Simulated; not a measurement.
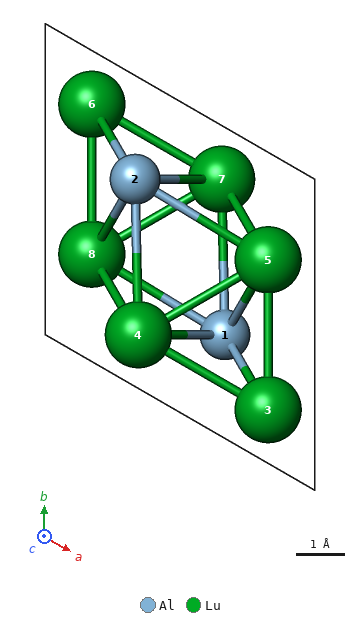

Fig. 1: The structure (ball-and-stick view of the cell of the calculation, along the c axis; atoms are numbered from 1 in the order of the input). An atom can appear more than once, as a periodic image. Near neighbours in the periodic cell (some may lie outside the picture): Al has 12 Lu at 3.15 to 3.26 Å; Lu has 4 Al at 3.15 to 3.26 Å and 8 Lu at 3.14 to 3.38 Å.

Single-point calculation of Lu₃Al

- system: Lu₃Al (8 atoms in the cell)
- method: DFT, PBEsol, plane waves, PAW, no spin polarisation

The structure derives from a Materials Project entry. Figures and captions count atoms from 1; the log counts them from 0 in places.

The input
```yaml
crystal:
  lattice:
    - [6.5244603741, 0.0, 0.0]
    - [-3.2622301871, 5.65034843, 0.0]
    - [0.0, 0.0, 5.1424205288]
  atoms:
    - { symbol: Al, position: [0.6666666667, 0.3333333333, 0.25] }
    - { symbol: Al, position: [0.3333333333, 0.6666666667, 0.75] }
    - { symbol: Lu, position: [0.8272551227, 0.1727448773, 0.75] }
    - { symbol: Lu, position: [0.3454897546, 0.1727448773, 0.75] }
    - { symbol: Lu, position: [0.8272551227, 0.6545102454, 0.75] }
    - { symbol: Lu, position: [0.1727448773, 0.8272551227, 0.25] }
    - { symbol: Lu, position: [0.6545102454, 0.8272551227, 0.25] }
    - { symbol: Lu, position: [0.1727448773, 0.3454897546, 0.25] }
basis:
  ecutwfc: 420
kpoints:
  mp_grid: { grid: [6, 6, 6] }
hamiltonian:
  xc: pbesol
scf:
  occupations: { method: methfessel_paxton, width: 0.3 }
  convergence: { dr2_threshold: 0.0001 }
output:
  forces: true
  eigenvalues: true
  stress: true
```

Run on 8 threads of Intel Xeon @ 2.50GHz (Skylake/Cascade Lake), 32 GiB of memory available, shared host.

Launch command:
```bash
dft run input.yaml --threads 8 --pin off --max-ram 14336MiB --backend cpu --events-out ev --progress --plain --runs-dir out
```

What the program printed
```
Warning: scf.convergence.dr2_threshold = 1e-4 eV is looser than this run's default, which is 1e-7 eV or tighter. The error in the forces grows as the threshold's square root, so leave the key out unless less accurate forces are enough
Warning: output.stress: scf.convergence.dr2_threshold = 1e-4 eV is looser than the 8e-10 eV advised for a printed stress (1e-10 eV for each atom of the cell: 8). What an SCF threshold leaves in a stress goes as its square root, and in the free energy as the threshold itself, and one threshold admits the most on a small cell: of the crystals measured, under no hybrid functional and no lock of the moments, on runs that ended without the residual-converged pass, on stresses that held no estimate of that error, the worst erred by over 100 MPa in a component at 1e-7 eV an atom and by under 5 at 1e-10. Set scf.convergence.dr2_threshold to 8e-10 eV or tighter. The threshold is an SCF's pass mark: one that does not reach it within its budget of iterations ends unconverged, or closes short of it on a stop that the run arms, and scf.convergence.dr2_threshold's page says what that costs each kind of run
Engine: dft, x86_64-unknown-linux-gnu
Pseudopotentials: kind: paw
Pseudopotential: Al, paw, valence charge 3, recommended cutoff 420 eV (normal), Al.paw
Pseudopotential: Lu, paw, valence charge 25, recommended cutoff 420 eV (normal), Lu.paw
Functional definition: PBEsol
  exchange = pbesol_x
  correlation = pbesol_c
Crystal: 8 atoms, lattice volume = 189.578 Å³
Basis set: ecut = 420 eV, 3677 PW (Γ), exchange–correlation on 90×90×72 points (8 copies of the dense FFT grid, shifted against one another)
Bands: 94, of which v1, the nominal top of the filled ones, is band 78 counted from 1 (77 counted from 0)
Symmetry: 24 space group operations
Space group: P63/mmc (ITA 194), of the structure as read, at distance tolerance 5.7e-5 Å
k-points: 28 of 216
Non-local potential: Al, projectors of the file, l = 0: 2, l = 1: 2, l = 2: 1
Non-local potential: Lu, projectors of the file, l = 0: 3, l = 1: 2, l = 2: 2, l = 3: 3
PAW form: soft (Blöchl's): semilocal exchange-correlation on the pseudo side does not see the compensation charge
PAW frozen core: Al, regenerated for the run's functional, and the local potential with it (the file was generated under x = pbe(κ = 0.804, μ = 0.2195149727645171), c = pbe(β = 0.06672455060314922))
PAW frozen core: Lu, regenerated for the run's functional, and the local potential with it (the file was generated under x = pbe(κ = 0.804, μ = 0.2195149727645171), c = pbe(β = 0.06672455060314922))
PAW one-centre angular grid: Al, 110 points (default); XC on 64 Gauss nodes
PAW one-centre angular grid: Lu, 590 points (default); XC on 64 Gauss nodes
Initial density: superposition of atomic densities (neutral atoms: chi_scale 0, normalization atom), corrected by the library's trained network
Initial wavefunctions: pseudopotential atomic-orbital guess
Functional: x = pbesol(κ = 0.804, μ = 0.12345679012345678), c = pbesol(β = 0.046)
SCF iter   1: F=—  HF=-88719.729873 eV  |F-HF|=—  |Δ(HF+E_count)|=         —  Δρ=4.51e-3  dr2=8.54e-2  ethr=1.77e-3  ⟨swp⟩=6.3  Hψ=11226  notcnv=0
preconditioner: auto → Kerker (q_TF=auto, 2.641 Å⁻¹)  [metal: Δε(μ)=0.034 eV  Ē_g=11.957 eV  σ=0.300 eV  W_gap=0.10  n_scr=58 (ndim 8)  ℏωp=32.4 eV  f_vac=0.000  D(μ)=8.05/eV (n_scr^D=70)]
SCF iter   2: F=—  HF=-88719.705771 eV  |F-HF|=—  |Δ(HF+E_count)|=   2.41e-2  S|Δr|=    0.00e0  Δρ=2.93e-3  dr2=4.15e-2  ethr=5.48e-5  ⟨swp⟩=2.1  Hψ=5328  notcnv=0  defer=3
SCF iter   3: F=—  HF=-88719.705170 eV  |F-HF|=—  |Δ(HF+E_count)|=   6.01e-4  S|Δr|=    0.00e0  Δρ=2.12e-3  dr2=1.12e-2  ethr=2.66e-5  ⟨swp⟩=3.0  Hψ=6190  notcnv=0  defer=3
SCF iter   4: F=—  HF=-88719.694957 eV  |F-HF|=—  |Δ(HF+E_count)|=   1.02e-2  S|Δr|=    0.00e0  Δρ=8.25e-4  dr2=6.13e-4  ethr=7.18e-6  ⟨swp⟩=3.1  Hψ=6280  notcnv=0  defer=4
SCF iter   5: F=—  HF=-88719.694863 eV  |F-HF|=—  |Δ(HF+E_count)|=   9.41e-5  S|Δr|=    0.00e0  Δρ=2.91e-4  dr2=1.17e-4  ethr=3.93e-7  ⟨swp⟩=2.5  Hψ=5900  notcnv=0  defer=6
SCF iter   6: F=-88719.694798 eV  HF=-88719.694808 eV  |F-HF|=9.95e-6  |Δ(HF+E_count)|=   5.53e-5  S|Δr|=    0.00e0  Δρ=9.68e-5  dr2=1.72e-5  ethr=6.41e-8  ⟨swp⟩=12.2  Hψ=18033  notcnv=0
SCF 1 converged in 6 iterations: F = -88719.694798 eV  dr2 = 1.72e-5
  greatest PAW one-centre occupation: 0.998 electrons in one spin orbital (limit 2), on the Lu atom at site 6 (counted from 0), in its partial waves of l = 0
```

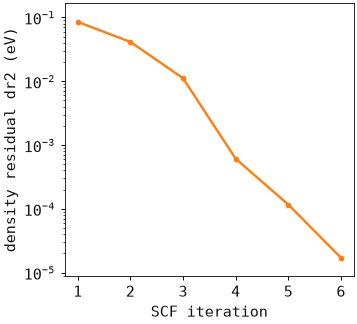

Fig. 2: Convergence of the self-consistent field: density residual dr2 against the SCF iteration. The residual falls at every step.

```
SCF converged after 6 iterations
Stability not checked: this state was not tested for a lower state beside it, because cold or Methfessel-Paxton smearing, or corrected tetrahedra, fill the levels in a way that the test cannot read (fill_not_monotonic; see scf.lower_state_search)
Free energy (F): -88719.694798 eV
Harris-Foulkes:  -88719.694808 eV  (|F-HF|=9.95e-6)
Internal energy: -88719.689487 eV  (E = F + TS)
E sigma→0 (E₀):  -88719.693470 eV
Entropy (-TS):   -0.005311 eV (-0.664 meV/atom)
Fermi energy:    13.966290 eV
--- Per-component energies (eV) ---
  E_band       = 84.594373
  E_kinetic    = 2569.668536
  E_local      = -42083.451885  (includes V_loc(G=0)·N_el)
  E_nonlocal   = 3513.756942
  E_hartree    = 17805.465403
  E_xc         = -1380.434979
  E_vxc        = -1607.063968  (∫ρ·V_xc dr)
  E_paw        = -44444.725024  (= ΣΔE_a)
  E_vpaw       = 2081.073703  (= ΣTr[D̂ρ^β])
  E_aug_tail   = 0.000203  (compensation charges beyond the density's cutoff)
  E_ewald      = -24707.159967
  E_core_change = 7.191284  (= ΣΔE_core)
  E_smearing   = -0.005311  (= −TS)
  E_closure    = -0.000000  (closes the sum)
  Σ components = -88719.694798   (vs F -88719.694798, Δ=0.00e0)
--- Forces (eV/Å), atoms counted from 1 ---
  atom   1  Al     0.00000000    -0.00000000    -0.00000000
  atom   2  Al    -0.00000000     0.00000000     0.00000000
  atom   3  Lu     0.02575442    -0.01486932    -0.00000000
  atom   4  Lu    -0.02575442    -0.01486932    -0.00000000
  atom   5  Lu    -0.00000000     0.02973865     0.00000000
  atom   6  Lu    -0.02575442     0.01486932     0.00000000
  atom   7  Lu     0.02575442     0.01486932     0.00000000
  atom   8  Lu     0.00000000    -0.02973865     0.00000000
  max |Σ_I F_I| component: 3.35e-17 eV/Å
--- Stress (GPa, compression-positive) ---
       -0.023089       0.000000       0.000000
        0.000000      -0.023089       0.000000
        0.000000       0.000000       0.114657
  P = ⅓ Tr σ = 0.0228 GPa (0.228 kbar)
--- Band table (eV; the first three rows and the last of 28) ---
  k-point 0: bands = ["-42.0687", "-42.0203", "-42.0203", "-42.0195", "-41.9963", "-41.9963", "-13.2111", "-13.1043", "-13.0499", "-12.9076", "-12.9076", "-12.8693", "-12.8693", "-12.8683", "-12.8683", "-12.6709", "-12.5826", "-12.5826", "-12.5041", "-12.4896", "-12.4896", "-12.4594", "-12.4594", "-12.4344", "6.5815", "8.9311", "9.0619", "9.0755", "9.0902", "9.0902", "9.0953", "9.0953", "9.0964", "9.1025", "9.1063", "9.1146", "9.1146", "9.1301", "9.1301", "9.1352", "9.1352", "9.1364", "9.1384", "9.1384", "9.1484", "9.1637", "9.1637", "9.1700", "9.1752", "9.1811", "9.1811", "9.1820", "9.1820", "9.1875", "9.1875", "9.1898", "9.1898", "9.1942", "9.1942", "9.1966", "9.1966", "9.1985", "9.1985", "9.2072", "9.2093", "9.2141", "9.2294", "9.2931", "11.5065", "11.5065", "11.7125", "11.8062", "11.8462", "12.1880", "12.1880", "13.2183", "13.2183", "13.6082", "13.7278", "13.7278", "14.1506", "14.3876", "15.7445", "15.7445", "15.8297", "15.8297", "15.9659", "17.2850", "17.2850", "17.6982", "17.9694", "18.1710", "18.1710", "18.6010"]
  k-point 1: bands = ["-42.0654", "-42.0228", "-42.0187", "-42.0187", "-41.9979", "-41.9979", "-13.2066", "-13.1281", "-12.9986", "-12.9831", "-12.9831", "-12.9038", "-12.9038", "-12.7680", "-12.7680", "-12.6554", "-12.5746", "-12.5746", "-12.5403", "-12.4899", "-12.4899", "-12.4559", "-12.4559", "-12.4506", "6.7936", "8.9229", "9.0652", "9.0797", "9.0889", "9.0903", "9.0903", "9.0962", "9.0962", "9.1034", "9.1160", "9.1160", "9.1170", "9.1227", "9.1227", "9.1340", "9.1340", "9.1387", "9.1441", "9.1492", "9.1492", "9.1638", "9.1638", "9.1647", "9.1647", "9.1676", "9.1684", "9.1816", "9.1816", "9.1875", "9.1875", "9.1924", "9.1924", "9.1935", "9.1935", "9.1976", "9.1976", "9.2046", "9.2046", "9.2064", "9.2090", "9.2167", "9.2256", "9.2287", "11.3467", "11.3475", "11.6556", "11.6556", "12.1755", "12.1755", "12.1899", "13.3403", "13.3403", "13.5597", "13.5597", "13.8612", "14.2891", "14.4706", "15.7389", "15.7389", "15.7726", "15.7726", "16.1787", "17.4757", "17.4757", "17.4811", "17.7061", "17.7573", "17.7573", "18.4333"]
  k-point 2: bands = ["-42.0564", "-42.0318", "-42.0143", "-42.0143", "-42.0023", "-42.0023", "-13.1940", "-13.1546", "-13.0296", "-13.0296", "-12.9717", "-12.9717", "-12.8959", "-12.6563", "-12.6563", "-12.6374", "-12.6128", "-12.5671", "-12.5671", "-12.4946", "-12.4886", "-12.4886", "-12.4586", "-12.4586", "7.3846", "8.7798", "9.0730", "9.0799", "9.0846", "9.0930", "9.0930", "9.0985", "9.0985", "9.1027", "9.1128", "9.1128", "9.1148", "9.1148", "9.1279", "9.1302", "9.1368", "9.1394", "9.1394", "9.1450", "9.1469", "9.1469", "9.1566", "9.1566", "9.1616", "9.1666", "9.1666", "9.1700", "9.1756", "9.1756", "9.1894", "9.1894", "9.1918", "9.1918", "9.1964", "9.1964", "9.1969", "9.1969", "9.2042", "9.2096", "9.2096", "9.2109", "9.2185", "9.2188", "10.5994", "10.7367", "11.9951", "11.9951", "12.1704", "12.1704", "12.9387", "13.3557", "13.3557", "13.5933", "13.5933", "14.2516", "14.4309", "14.5162", "15.4064", "15.4064", "15.5215", "15.5215", "16.8033", "16.9975", "17.1458", "17.3642", "17.3642", "17.5066", "17.5066", "18.3298"]
  k-point 27: bands = ["-42.0341", "-42.0341", "-42.0183", "-42.0183", "-42.0083", "-42.0083", "-13.0044", "-13.0044", "-12.9977", "-12.9977", "-12.9238", "-12.9238", "-12.8276", "-12.8276", "-12.7365", "-12.7365", "-12.6577", "-12.6577", "-12.5706", "-12.5706", "-12.4929", "-12.4929", "-12.4785", "-12.4785", "8.8759", "8.8759", "9.0876", "9.0876", "9.0992", "9.0992", "9.1040", "9.1040", "9.1190", "9.1190", "9.1266", "9.1266", "9.1272", "9.1272", "9.1326", "9.1326", "9.1357", "9.1357", "9.1398", "9.1398", "9.1504", "9.1504", "9.1516", "9.1516", "9.1618", "9.1618", "9.1635", "9.1635", "9.1768", "9.1768", "9.1776", "9.1776", "9.1820", "9.1820", "9.1906", "9.1906", "9.1921", "9.1921", "9.1970", "9.1970", "9.2029", "9.2029", "9.3016", "9.3016", "10.1830", "10.1830", "10.9616", "10.9616", "12.8233", "12.8233", "13.1251", "13.1251", "13.7278", "13.7278", "14.4055", "14.4055", "14.5793", "14.5793", "15.5110", "15.5110", "15.7325", "15.7325", "15.9226", "15.9226", "16.5791", "16.5791", "17.2074", "17.2074", "18.1944", "18.1944"]
```

Key numbers

```csv
quantity,value
outcome,converged
space group (tolerance 0.01 Å),P6₃/mmc (194)
electrons treated,156
free energy,−88719.6948 eV
Fermi energy,13.966 eV
gap on the k-point mesh,none (metallic)
pressure,0.02 GPa
largest force (length of the vector),0.030 eV/Å
wall time,5.2 s (CPU time 37 s)
peak memory,1.2 GiB
```

Settings chosen away from the usual ones: scf.occupations.method set to methfessel_paxton (from gaussian); scf.occupations.width set to 0.3 (from 0.05); scf.convergence.dr2_threshold set to 0.0001. These settings are looser than, or depart from, a standard set-up, so the numbers are not reference values for this system. The program warns: the SCF threshold is loose for the printed forces; the SCF threshold is looser than advised for the printed stress.
